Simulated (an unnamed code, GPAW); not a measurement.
# Polarisability and absorbance of two-dimensional WS2 (model structure)

A sheet has no bulk dielectric constant, so the results for WS2 (model structure) are given per area. The cell was made here by substitution or stacking, whether or not such a phase is known. The cell is first relaxed with the unnamed code.

Method: DFT, PBE, plane-wave PAW (GPAW data sets), scalar-relativistic, RPA, optical limit, in GPAW 26.7.0.

## (1) Starting point

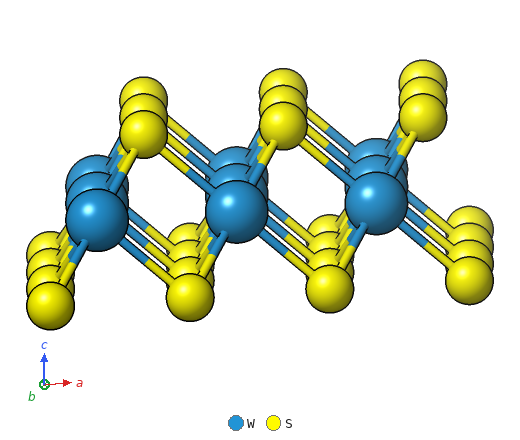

Start, viewed nearly edge on; tungsten blue, sulfur yellow. 3×3×1 cells are drawn. Bonds to atoms that aren't drawn are left out. Some periodic images of atoms are drawn too.

The cell holds 3 atoms: 1 W and 2 S. Cell: a = 3.234 Å, b = 3.234 Å, c = 30.036 Å, α = 90.0°, β = 90.0°, γ = 60.0°. All Mo replaced by W in a single layer of MoS2. Vacuum lies along c. The height across the vacuum is the one that the program set for its solve, not the one typed.

## (2) Relaxation

Spectra hang on bond lengths, so the cell is first brought to its minimum.

This step: DFT, PBE, plane-wave PAW, default files, scalar-relativistic, relaxation (unnamed code).

The input, input.yaml:

```yaml
crystal:
  lattice:
    - [3.2337230823, 0.0, 0.0]
    - [1.6168615411, 2.800486338, 0.0]
    - [0.0, 0.0, 19.05749833]
  atoms:
    - { symbol: W, position: [0.3333333333, 0.3333333333, 0.5] }
    - { symbol: S, position: [0.0, 0.0, 0.41819555] }
    - { symbol: S, position: [0.6666666667, 0.6666666667, 0.58180445] }
  periodic: [true, true, false]
kpoints:
  mp_grid: { grid: [8, 8, 1] }
scf:
  occupations: { method: fermi_dirac, width: 0.05 }
hamiltonian:
  xc: pbe
output:
  forces: true
  stress: true
relax:
  f_tol: 0.02
  max_steps: 50
  cell: {}
```

The run is started by

```sh
dft run input.yaml --threads 1 --pin off --max-ram 4096MiB --backend cpu --events-out ev --progress --plain --runs-dir out
```

Numbers of over 12 decimals in the logs are rounded to 6 here.

Log:

```text
Warning: crystal.periodic: the lattice vector that does not repeat stood 0.000° off the slab's normal, 19.057 Å along it as the deck builds it. The run solves the slab on a vector along the normal, 30.036 Å long, with every atom where it was (on the deck's vector they left 15.94 Å outside them, and the widest stretch free of ions among them is 1.56 Å). A fractional position that the run reports is one of the run's ce [...]
crystal.periodic: the lattice vector that does not repeat stood 0.000° off the slab's normal, 19.057 Å along it as the deck builds it. The run solves the slab on a vector along the normal, 30.036 Å long, with every atom where it was (on the deck's vector they left 15.94 Å outside them, and the widest stretch free of ions among them is 1.56 Å). A fractional position that the run reports is one of the run's cell, which [...]
Engine: dft, aarch64-unknown-linux-gnu
Pseudopotentials: kind: paw
Pseudopotential: W, paw, valence charge 14, recommended cutoff 420 eV (normal), W.paw
Pseudopotential: S, paw, valence charge 6, recommended cutoff 420 eV (normal), S.paw
Functional definition: PBE
  parameter kappa = 0.804
  parameter beta = 0.066725
  exchange = pbe_x(kappa = kappa, mu = beta*pi^2/3)
  correlation = pbe_c(beta = beta)
Crystal: 3 atoms, lattice volume = 272.006 Å³
Basis set: ecut = 420 eV, 5429 PW (Γ), exchange–correlation on 48×48×432 points (8 copies of the dense FFT grid, shifted against one another)
Bands: 17, of which v1, the nominal top of the filled ones, is band 13 counted from 1 (12 counted from 0)
Symmetry: 12 space group operations
Space group: P-3m1 (ITA 164), of the structure as read, at distance tolerance 6.5e-5 Å
k-points: 10 of 64
Non-local potential: W, projectors of the file, l = 0: 3, l = 1: 2, l = 2: 2, l = 3: 1
Non-local potential: S, projectors of the file, l = 0: 2, l = 1: 2, l = 2: 2
PAW form: soft (Blöchl's): semilocal exchange-correlation on the pseudo side does not see the compensation charge
PAW one-centre angular grid: W, 590 points (default); XC on 64 Gauss nodes
PAW one-centre angular grid: S, 110 points (default); XC on 64 Gauss nodes
Initial density: superposition of atomic densities (neutral atoms: chi_scale 0, normalization atom), corrected by the library's trained network
Initial wavefunctions: pseudopotential atomic-orbital guess
Functional: x = pbe(κ = 0.804, μ = 0.219515), c = pbe(β = 0.066725)
SCF iter   1: F=—  HF=-12190.526939 eV  |F-HF|=—  |Δ(HF+E_count)|=         —  Δρ=2.17e-3  dr2=9.03e-3  ethr=1.77e-3  ⟨swp⟩=14.9  Hψ=1642  notcnv=0
preconditioner: auto → LDOS  [insulator: Δε(μ)=0.139 eV  Ē_g=8.382 eV  σ=0.050 eV  W_gap=0.53  n_scr=16 (ndim 8)  ℏωp=9.6 eV  f_vac=0.767  D(μ)=2.13/eV (n_scr^D=10)  ε∞_Penn≈2.3  β→1.0]
SCF iter   2: F=—  HF=-12190.528813 eV  |F-HF|=—  |Δ(HF+E_count)|=   1.87e-3  Δρ=8.39e-4  dr2=2.49e-3  ethr=3.47e-5  ⟨swp⟩=3.1  Hψ=552  notcnv=0
SCF iter   3: F=—  HF=-12190.528326 eV  |F-HF|=—  |Δ(HF+E_count)|=   4.86e-4  Δρ=1.88e-4  dr2=1.02e-4  ethr=9.56e-6  ⟨swp⟩=3.7  Hψ=386  notcnv=0
SCF iter   4: F=—  HF=-12190.528346 eV  |F-HF|=—  |Δ(HF+E_count)|=   1.98e-5  Δρ=6.34e-5  dr2=1.26e-5  ethr=3.92e-7  ⟨swp⟩=3.5  Hψ=378  notcnv=0
SCF iter   5: F=—  HF=-12190.528316 eV  |F-HF|=—  |Δ(HF+E_count)|=   3.02e-5  Δρ=1.42e-5  dr2=3.11e-7  ethr=4.83e-8  ⟨swp⟩=3.1  Hψ=374  notcnv=0
SCF iter   6: F=-12190.528317 eV  HF=-12190.528317 eV  |F-HF|=1.80e-9  |Δ(HF+E_count)|=   1.23e-6  Δρ=3.42e-6  dr2=6.29e-8  ethr=3.85e-10  ⟨swp⟩=8.4  Hψ=979  notcnv=0
SCF 1 converged in 6 iterations: F = -12190.528317 eV  dr2 = 6.29e-8
  greatest PAW one-centre occupation: 1.000 electrons in one spin orbital (limit 2), on the W atom at site 0 (counted from 0), in its partial waves of l = 0
relax step   1: F+E_penalty+E_count = -12190.52831722 eV  Δ(F+E_penalty+E_count) = +0.000e0 eV  max|allowed force component| = 7.267e-2 eV/Å  Δτ_max = 0.0000 Å  P = -0.391 N/m  Ω = 272.006 Å³  fix = [c, alpha, beta]  reactions: c -0.000 N/m  (6 SCF iters, dr2 threshold 1.00e-7 eV, accepted)
Crystal: 3 atoms, lattice volume = 268.981 Å³
Basis set: ecut = 420 eV, 5345 PW (Γ), exchange–correlation on 48×48×432 points (8 copies of the dense FFT grid, shifted against one another)
Initial density: handed on by an earlier stage of this run
Initial wavefunctions: those handed on with the density
iter 1 solved again at ethr=1.49e-6 eV; its pass at ethr=3.10e-3 eV (dr2=3.86e-4 eV) is discarded
SCF iter   1: F=—  HF=-12190.531040 eV  |F-HF|=—  |Δ(HF+E_count)|=         —  Δρ=4.68e-4  dr2=3.35e-4  ethr=1.49e-6  ⟨swp⟩=5.2  Hψ=1753  notcnv=0
preconditioner: auto → LDOS  [metal: Δε(μ)=0.118 eV  Ē_g=8.389 eV  σ=0.050 eV  W_gap=0.45  n_scr=16 (ndim 8)  ℏωp=9.6 eV  f_vac=0.766  D(μ)=2.20/eV (n_scr^D=10)  β→1.0]
SCF iter   2: F=—  HF=-12190.530998 eV  |F-HF|=—  |Δ(HF+E_count)|=   4.26e-5  Δρ=1.47e-4  dr2=7.37e-5  ethr=1.29e-6  ⟨swp⟩=2.8  Hψ=332  notcnv=0
SCF iter   3: F=—  HF=-12190.531017 eV  |F-HF|=—  |Δ(HF+E_count)|=   1.90e-5  Δρ=4.05e-5  dr2=7.20e-6  ethr=2.83e-7  ⟨swp⟩=3.1  Hψ=364  notcnv=0
SCF iter   4: F=—  HF=-12190.531017 eV  |F-HF|=—  |Δ(HF+E_count)|=   1.07e-7  Δρ=1.32e-5  dr2=3.67e-7  ethr=2.77e-8  ⟨swp⟩=3.2  Hψ=368  notcnv=0
SCF iter   5: F=-12190.531017 eV  HF=-12190.531017 eV  |F-HF|=9.75e-8  |Δ(HF+E_count)|=   8.80e-8  Δρ=2.85e-6  dr2=1.46e-8  ethr=1.15e-9  ⟨swp⟩=7.4  Hψ=888  notcnv=0
SCF 2 converged in 5 iterations: F = -12190.531017 eV  dr2 = 1.46e-8
relax step   2: F+E_penalty+E_count = -12190.53101686 eV  Δ(F+E_penalty+E_count) = -2.700e-3 eV  max|allowed force component| = 2.324e-2 eV/Å  Δτ_max = 0.0163 Å  P = -0.174 N/m  Ω = 268.981 Å³  energy of the carried Pulay correction = +1.032e-4 eV  fix = [c, alpha, beta]  reactions: c -0.000 N/m  (5 SCF iters, dr2 threshold 3.00e-7 eV, accepted)
Crystal: 3 atoms, lattice volume = 268.433 Å³
iter 1 solved again at ethr=2.41e-7 eV; its pass at ethr=3.10e-3 eV (dr2=6.26e-5 eV) is discarded
SCF iter   1: F=—  HF=-12190.531111 eV  |F-HF|=—  |Δ(HF+E_count)|=         —  Δρ=6.67e-5  dr2=5.14e-5  ethr=2.41e-7  ⟨swp⟩=5.0  Hψ=1615  notcnv=0
preconditioner: auto → LDOS  [metal: Δε(μ)=0.119 eV  Ē_g=8.397 eV  σ=0.050 eV  W_gap=0.45  n_scr=16 (ndim 8)  ℏωp=9.6 eV  f_vac=0.766  D(μ)=2.18/eV (n_scr^D=10)  β→1.0]
SCF iter   2: F=—  HF=-12190.531140 eV  |F-HF|=—  |Δ(HF+E_count)|=   2.82e-5  Δρ=3.81e-5  dr2=5.88e-6  ethr=1.98e-7  ⟨swp⟩=2.8  Hψ=301  notcnv=0
SCF iter   3: F=—  HF=-12190.531129 eV  |F-HF|=—  |Δ(HF+E_count)|=   1.08e-5  Δρ=9.44e-6  dr2=7.37e-7  ethr=2.26e-8  ⟨swp⟩=3.2  Hψ=341  notcnv=0
SCF iter   4: F=—  HF=-12190.531129 eV  |F-HF|=—  |Δ(HF+E_count)|=   1.07e-7  Δρ=2.46e-6  dr2=4.41e-8  ethr=2.83e-9  ⟨swp⟩=3.0  Hψ=314  notcnv=0
SCF iter   5: F=-12190.531129 eV  HF=-12190.531129 eV  |F-HF|=2.85e-9  |Δ(HF+E_count)|=   3.46e-8  Δρ=4.76e-7  dr2=1.94e-9  ethr=1.69e-10  ⟨swp⟩=7.2  Hψ=849  notcnv=0
SCF 3 converged in 5 iterations: F = -12190.531129 eV  dr2 = 1.94e-9
relax step   3: F+E_penalty+E_count = -12190.53112896 eV  Δ(F+E_penalty+E_count) = -1.121e-4 eV  max|allowed force component| = 2.162e-3 eV/Å  Δτ_max = 0.0004 Å  P = -0.009 N/m  Ω = 268.433 Å³  energy of the carried Pulay correction = +1.220e-4 eV  fix = [c, alpha, beta]  reactions: c -0.000 N/m  (5 SCF iters, dr2 threshold 4.39e-8 eV, accepted)
Initial wavefunctions: pseudopotential atomic-orbital guess (no wavefunctions were taken with the density)
iter 1 solved again at ethr=1.99e-7 eV; its pass at ethr=3.10e-3 eV (dr2=5.18e-5 eV) is discarded
SCF iter   1: F=—  HF=-12190.530981 eV  |F-HF|=—  |Δ(HF+E_count)|=         —  Δρ=9.69e-6  dr2=3.73e-8  ethr=1.99e-7  ⟨swp⟩=6.7  Hψ=2538  notcnv=0
preconditioner: auto → LDOS  [metal: Δε(μ)=0.118 eV  Ē_g=8.398 eV  σ=0.050 eV  W_gap=0.45  n_scr=16 (ndim 8)  ℏωp=9.6 eV  f_vac=0.766  D(μ)=2.18/eV (n_scr^D=10)  β→1.0]
SCF iter   2: F=—  HF=-12190.531012 eV  |F-HF|=—  |Δ(HF+E_count)|=   3.09e-5  Δρ=1.31e-6  dr2=4.47e-9  ethr=1.43e-10  ⟨swp⟩=5.3  Hψ=587  notcnv=0
SCF iter   3: F=—  HF=-12190.531012 eV  |F-HF|=—  |Δ(HF+E_count)|=  9.13e-10  Δρ=4.31e-7  dr2=5.38e-10  ethr=1.72e-11  ⟨swp⟩=3.1  Hψ=364  notcnv=0
SCF iter   4: F=—  HF=-12190.531012 eV  |F-HF|=—  |Δ(HF+E_count)|=   2.74e-9  Δρ=9.04e-8  dr2=5.93e-11  ethr=2.07e-12  ⟨swp⟩=4.0  Hψ=430  notcnv=0
SCF iter   5: F=-12190.531012 eV  HF=-12190.531012 eV  |F-HF|=3.13e-10  |Δ(HF+E_count)|=  2.47e-10  Δρ=3.59e-8  dr2=1.77e-12  ethr=1.00e-12  ⟨swp⟩=10.7  Hψ=1258  notcnv=0
SCF 4 converged in 5 iterations: F = -12190.531012 eV  dr2 = 1.77e-12
relax step   4: F+E_penalty+E_count = -12190.53101185 eV  Δ(F+E_penalty+E_count) = +1.171e-4 eV  max|allowed force component| = 2.089e-3 eV/Å  Δτ_max = 0.0000 Å  P = -0.009 N/m  Ω = 268.433 Å³  fix = [c, alpha, beta]  reactions: c -0.000 N/m  stress off target by 9.34e-3 N/m on what of the cell is left free  SCF on the basis re-selected at this cell (its energy is not comparable with the rows above)  (5 SCF iters)
basis re-selected at this cell: Δ(F+E_penalty+E_count) = +1.171e-4 eV, ΔP = -0.000 N/m vs the last step (what re-selecting the basis moved, of the pressure what is left beyond the Pulay correction that the steps carried, after the strain that the cell walked since its last selection, with what the two solves' SCF thresholds leave and, on support functions, any second-order correction that the steps lacked; it is no m [...]
SCF converged after 5 iterations
Free energy (F): -12190.531012 eV
Harris-Foulkes:  -12190.531012 eV  (|F-HF|=3.13e-10)
Internal energy: -12190.512836 eV  (E = F + TS)
E sigma→0 (E₀):  -12190.521924 eV
Entropy (-TS):   -0.018176 eV (-6.059 meV/atom)
Fermi energy:    -4.840277 eV
--- Per-component energies (eV) ---
  E_band       = -622.374924
  E_kinetic    = 664.169862
  E_local      = -43130.077359  (includes V_loc(G=0)·N_el)
  E_nonlocal   = 57.549734
  E_hartree    = 21167.223977
  E_xc         = -460.956064
  E_vxc        = -413.411078  (∫ρ·V_xc dr)
  E_paw        = -9763.087494  (= ΣΔE_a)
  E_vpaw       = -135.053937  (= ΣTr[D̂ρ^β])
  E_aug_tail   = -0.000057  (compensation charges beyond the density's cutoff)
  E_ewald      = 19274.664564
  E_smearing   = -0.018176  (= −TS)
  E_closure    = -0.000000  (closes the sum)
  Σ components = -12190.531012   (vs F -12190.531012, Δ=0.00e0)
--- Forces (eV/Å), atoms counted from 1 ---
  atom   1  W     -0.00000000     0.00000000     0.00000000
  atom   2  S     -0.00000000     0.00000000     0.00208940
  atom   3  S      0.00000000    -0.00000000    -0.00208940
  max |Σ_I F_I| component: 9.25e-18 eV/Å
--- 2D stress c σ (N/m, compression-positive) ---
       -0.009339      -0.000000      -0.000000
       -0.000000      -0.009339      -0.000000
       -0.000000      -0.000000      -0.000000
  P = ½ c Tr σ = -0.0093 N/m
--- Relaxed structure (3 steps of the walk, 3 accepted, 1 SCFs on fresh bases) ---
  F+E_penalty+E_count = -12190.53101185 eV   max|allowed force component| = 2.089e-3 eV/Å   (the final SCF, on the basis selected at the relaxed cell)
  cell:  # Å, volume = 268.4333 Å³
    - [3.212419, 2.8677421860154115e-11, 0]
    - [1.606209, 2.782036, 0]
    - [0, 0, 30.035953]
  atoms:
    - { symbol: W, position: [0.333333, 0.333333, 0.317245] }
    - { symbol: S, position: [0, -1.913584847170789e-19, 0.264784] }
    - { symbol: S, position: [0.666667, 0.666667, 0.369706] }
```

Elapsed: 11 s, on 1 thread of Arm Neoverse V1, shared host; peak memory 0.45 GiB.

With the open boundary the program solves in a cell lengthened to 30.0 Å along the normal; volumes below are of that cell.

The steps of the relaxation:

```tsv
step	energy less that of the first step (eV)	largest force component (eV/Å)	volume (Å³)
1	0.0000	0.0727	272.01
2	-0.0027	0.0232	268.98
3	-0.0028	0.0022	268.43
4*	-0.0027	0.0021	268.43
```

Relaxation steps marked * repeat the geometry before them on a plane-wave basis chosen anew for their cell, so energy and pressure can jump there.

Forces are held to the 12 operations that the run works with; a distortion that breaks them can't arise in this run.

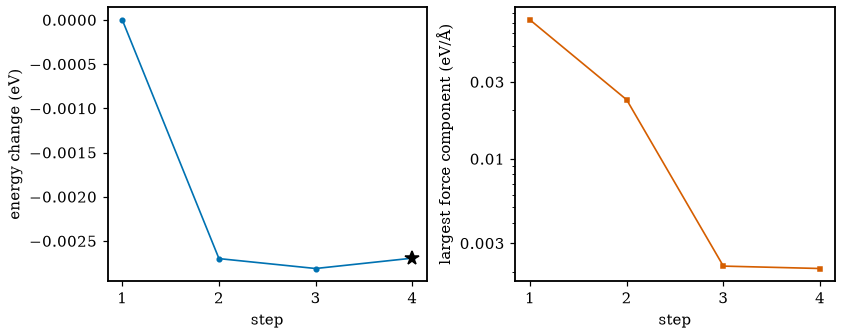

Energy and largest force along the relaxation. Stars mark steps on a basis chosen anew.

```tsv
cell as run	before	after	change
a (Å)	3.234	3.212	-0.7 %
b (Å)	3.234	3.212	-0.7 %
```

The atoms that moved most (Å, along periodic axes as changes of fractional coordinates times the final cell, across vacuum about the mean position):

```tsv
atom	dx	dy	dz	length
S3	0.000	0.000	0.017	0.017
S2	0.000	0.000	-0.017	0.017
```

The relaxed structure:

```xyz
3
Lattice="3.2124 0.0000 0.0000 1.6062 2.7820 0.0000 0.0000 0.0000 30.0360" Properties=species:S:1:pos:R:3
W     1.6062    0.9273    9.5287
S     0.0000    0.0000    7.9530
S     3.2124    1.8547   11.1045
```

The relaxation ends with a largest force component of 0.0021 eV/Å.

(Part 1 of 2 ends here.)

[Machine, clock and banner lines and Python warnings are left out of the logs.]

[Logs are printed without paths, hosts, clocks, repeated set-up lines and the standing remarks that a program may print on its own settings, such as how far it seeks lower states.]

[Hosts, paths, dates, database ids (printed as entryN), source tags and the programs' standing remarks are cut or masked in the printed files.]
